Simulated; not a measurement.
# FGaH4N2: single points with varied inputs, part 2 of 2

Gaussian basis; the settings change from run to run.

**9. B2GP-PLYP/def2-SVPD**

This run has atoms shaken by 0.08 Å, a grid of angular degree 47, a point charge of -1.00 e beside it.

in.yaml reads:

```yaml
crystal:
  periodic: [false, false, false]
  atoms:
    - {symbol: N, position_ang: [-0.521790, 1.617924, -0.389512]}
    - {symbol: Ga, position_ang: [-0.210201, -0.280233, -0.269968]}
    - {symbol: N, position_ang: [0.884857, -1.112199, 0.772798]}
    - {symbol: F, position_ang: [-1.149403, -1.268969, -1.527055]}
    - {symbol: H, position_ang: [-1.376367, 1.810584, -0.864163]}
    - {symbol: H, position_ang: [-0.449940, 2.123914, 0.410613]}
    - {symbol: H, position_ang: [1.486665, -0.738646, 1.280253]}
    - {symbol: H, position_ang: [1.080838, -1.973008, 0.479921]}
basis:
  gaussian: {orbitals: def2-SVPD, final_grid: {core_spheres: 20, valence_spheres: 16, degree: 47}, point_charges: [{charge: -1.00, position_ang: [4.465, 0.026, -0.943]}]}
hamiltonian: {xc: {name: B2GP-PLYP}}
output: {forces: true}
```

Command:

```sh
> dft run in.yaml --threads 4 --pin off --events-out ev --progress --plain --max-ram 10444MiB
```

The log of the run:

```text
Functional definition: B2GP-PLYP
  name "B2GP-PLYP"
  cite "Karton, Tarnopolsky, Lamère, Schatz & Martin, J. Phys. Chem. A 112, 12868 (2008) doi:10.1021/jp801805p"
  cite "Becke, Phys. Rev. A 38, 3098 (1988) doi:10.1103/PhysRevA.38.3098"
  cite "Lee, Yang & Parr, Phys. Rev. B 37, 785 (1988) doi:10.1103/PhysRevB.37.785"
  parameter a = 0.65
  parameter c = 0.36
  exchange = (1 - a)*b88_x + a*exact_x
  correlation = (1 - c)*lyp_c + c*(mp2_os + mp2_ss)
1286 factors; integrals over basis functions are off by at most 1.0e-3 eV
mean field evaluation 1: about -58094.5354 eV, gradient 6.5e1 eV
mean field evaluation 2: about -58094.6223 eV, gradient 6.5e1 eV
mean field evaluation 4: about -58102.4357 eV, gradient 4.3e0 eV
mean field evaluation 8: about -58102.4726 eV, gradient 2.9e-1 eV
mean field evaluation 16: about -58102.4733 eV, gradient 1.4e-4 eV
mean field -58102.47326949 eV, -2135.2265093827 hartree, gradient 9.3e-6 eV, S^2 0.000000; 0 other end points of the search recorded, 0 dependent functions left out
12 core orbitals not correlated: weight in the atoms' cores, before any rotation towards them, 1.000 or more for the frozen orbitals, at most 0.000 for the correlated occupied ones
reference -58102.47339662 eV, -2135.2265140547 hartree; 17, 17 occupied and 104, 104 virtual orbitals, 1286 factors
second order -24.51696149 eV of doubles, -0.00000000 eV of singles
the calculation of the forces begins
Total energy: -58111.29950275 eV, -2135.5508674726 hartree
Atom 0 at    -0.521790     1.617924    -0.389512 Å, force     0.202337    -4.023975    -2.583797 eV/Å
Atom 1 at    -0.210201    -0.280233    -0.269968 Å, force    -1.741492     2.527807    -2.376114 eV/Å
Atom 2 at     0.884857    -1.112199     0.772798 Å, force    -7.249358    -1.392596    -3.442545 eV/Å
Atom 3 at    -1.149403    -1.268969    -1.527055 Å, force     0.615720     0.739363     1.034267 eV/Å
Atom 4 at    -1.376367     1.810584    -0.864163 Å, force    -0.685162     0.387354    -0.389189 eV/Å
Atom 5 at    -0.449940     2.123914     0.410613 Å, force     0.346108     1.947653     2.993899 eV/Å
Atom 6 at     1.486665    -0.738646     1.280253 Å, force     7.242344     4.392266     5.826315 eV/Å
Atom 7 at     1.080838    -1.973008     0.479921 Å, force     1.377195    -4.537428    -1.152434 eV/Å
Dipole moment:     0.540994     0.183947     0.501182 e Å
```

Run time: 8.5 s. Hardware: 4 threads of Intel Xeon Platinum 8259CL at 2.50GHz, shared host; peak memory 0.52 GiB.

Largest force 10.281 eV/Å, dipole 3.65 D.

**10. r2SCAN50/6-31G**

in.yaml reads:

```yaml
crystal:
  periodic: [false, false, false]
  atoms:
    - {symbol: N, position_ang: [-0.594832, 1.508049, -0.352591]}
    - {symbol: Ga, position_ang: [-0.208031, -0.256031, -0.330003]}
    - {symbol: N, position_ang: [0.873766, -1.164740, 0.795207]}
    - {symbol: F, position_ang: [-0.991846, -1.220700, -1.573480]}
    - {symbol: H, position_ang: [-1.381060, 1.831186, -0.891545]}
    - {symbol: H, position_ang: [-0.429431, 2.094933, 0.447326]}
    - {symbol: H, position_ang: [1.565700, -0.696487, 1.355218]}
    - {symbol: H, position_ang: [1.165755, -2.096199, 0.549868]}
basis:
  gaussian: {orbitals: 6-31G}
hamiltonian: {xc: {name: r2SCAN50}}
output: {forces: true}
```

Same command.

The log of the run:

```text
Functional definition: r2SCAN50
  name "r2SCAN50"
  cite "Bursch, Neugebauer, Ehlert & Grimme, J. Chem. Phys. 156, 134105 (2022) doi:10.1063/5.0086040"
  cite "Furness, Kaplan, Ning, Perdew & Sun, J. Phys. Chem. Lett. 11, 8208 (2020) doi:10.1021/acs.jpclett.0c02405"
  cite "Furness, Kaplan, Ning, Perdew & Sun, J. Phys. Chem. Lett. 11, 9248 (2020) doi:10.1021/acs.jpclett.0c03077"
  parent r2scan
  parameter a = 0.5
  parameter k0 = 0.174
  parameter k1 = 0.065
  parameter a1 = 4.9479
  exchange = (1 - a)*r2scan_x(k0 = k0, k1 = k1, a1 = a1) + a*exact_x
  correlation = r2scan_c
728 factors; integrals over basis functions are off by at most 2.8e-4 eV
mean field evaluation 1: about -58118.4602 eV, gradient 6.4e1 eV
mean field evaluation 2: about -58118.3365 eV, gradient 6.5e1 eV
mean field evaluation 4: about -58126.0981 eV, gradient 1.3e0 eV
mean field evaluation 8: about -58126.3047 eV, gradient 1.2e-1 eV
mean field evaluation 16: about -58126.3048 eV, gradient 5.4e-5 eV
mean field -58126.30476527 eV, -2136.1023006992 hartree, gradient 5.4e-5 eV, S^2 0.000000; 0 other end points of the search recorded, 0 dependent functions left out
the calculation of the forces begins
reference -58126.30477628 eV, -2136.1023011040 hartree; 29, 29 occupied and 35, 35 virtual orbitals, 728 factors
Total energy: -58126.30477628 eV, -2136.1023011040 hartree
Atom 0 at    -0.594832     1.508049    -0.352591 Å, force    -0.568898    -0.437002     0.546550 eV/Å
Atom 1 at    -0.208031    -0.256031    -0.330003 Å, force     0.104085     0.128321     0.165412 eV/Å
Atom 2 at     0.873766    -1.164740     0.795207 Å, force     0.473664     0.319427    -0.698426 eV/Å
Atom 3 at    -0.991846    -1.220700    -1.573480 Å, force     0.037551     0.046205     0.059549 eV/Å
Atom 4 at    -1.381060     1.831186    -0.891545 Å, force     0.382360     0.016556    -0.068097 eV/Å
Atom 5 at    -0.429431     2.094933     0.447326 Å, force     0.181052    -0.058179    -0.328535 eV/Å
Atom 6 at     1.565700    -0.696487     1.355218 Å, force    -0.344468    -0.143225     0.069295 eV/Å
Atom 7 at     1.165755    -2.096199     0.549868 Å, force    -0.265347     0.127898     0.254252 eV/Å
Dipole moment:     0.299539     0.368630     0.475030 e Å
```

Wall time 2 s (4 threads of Intel Xeon Platinum 8259CL at 2.50GHz, shared host).

Largest force 0.902 eV/Å, dipole 3.23 D.

**11. All runs side by side**

| level | charge | multiplicity | geometry | functions | energy (eV) | time |
| --- | --- | --- | --- | --- | --- | --- |
| PBE0/def2-TZVP | 0 | 1 | shaken | 165 | -58129.220 | 1.3 s |
| rPW86-PBE/pcseg-2 | 0 | 1 | relaxed | 189 | -58178.783 | 5.5 s |
| B3LYP5/cc-pVTZ | 1 | 2 | relaxed | 189 | -58131.778 | 23 s |
| B3LYP/6-31G* | 0 | 1 | relaxed | 88 | -58135.919 | 1.5 s |
| B97M-V/6-31G | 1 | 2 | relaxed | 64 | -58111.209 | 7 s |
| r2SCAN0/cc-pVTZ | 0 | 1 | shaken | 189 | -58141.200 | 5.5 s |
| wB97/def2-TZVPD | 0 | 1 | relaxed, point charge | 204 | -58148.344 | 5.5 s |
| B2GP-PLYP/def2-SVPD | 0 | 1 | shaken, point charge | 133 | -58111.300 | 8.5 s |
| r2SCAN50/6-31G | 0 | 1 | relaxed | 64 | -58126.305 | 2 s |

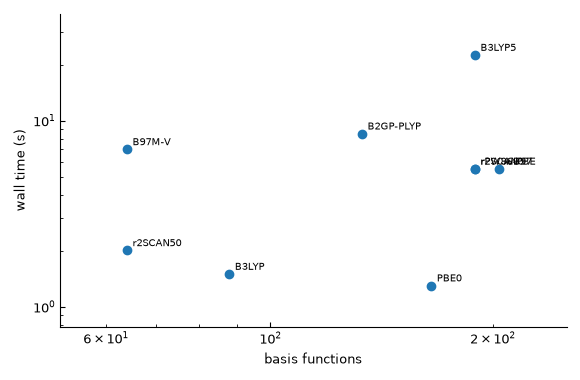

Wall time against the number of basis functions (shared host).

**12. What came out**

What follows sums up all 2 parts.

| quantity | value |
| --- | --- |
| runs | 9 |
| quickest | PBE0/def2-TZVP, 1.3 s |
| slowest | B3LYP5/cc-pVTZ, 23 s |
| spread of total energies, same state and geometry | 52.5 eV |
| dipole, same state and geometry | 2.75 to 3.23 D |

What this shows: B3LYP5/cc-pVTZ took 17 times as long as PBE0/def2-TZVP. The jobs differ in tasks and options as well as level. Total energies at one charge and spin differ by 52 eV between levels, so only differences within one level mean anything. At the PBE0-D4/def2-TZVP geometry and in the same state, runs without warnings or point charges leave forces up to 0.90 eV/Å (r2SCAN50/6-31G), against 1.6 eV/Å where the atoms were moved. At that geometry and state the dipole changes by 17 % between the lowest and highest value.
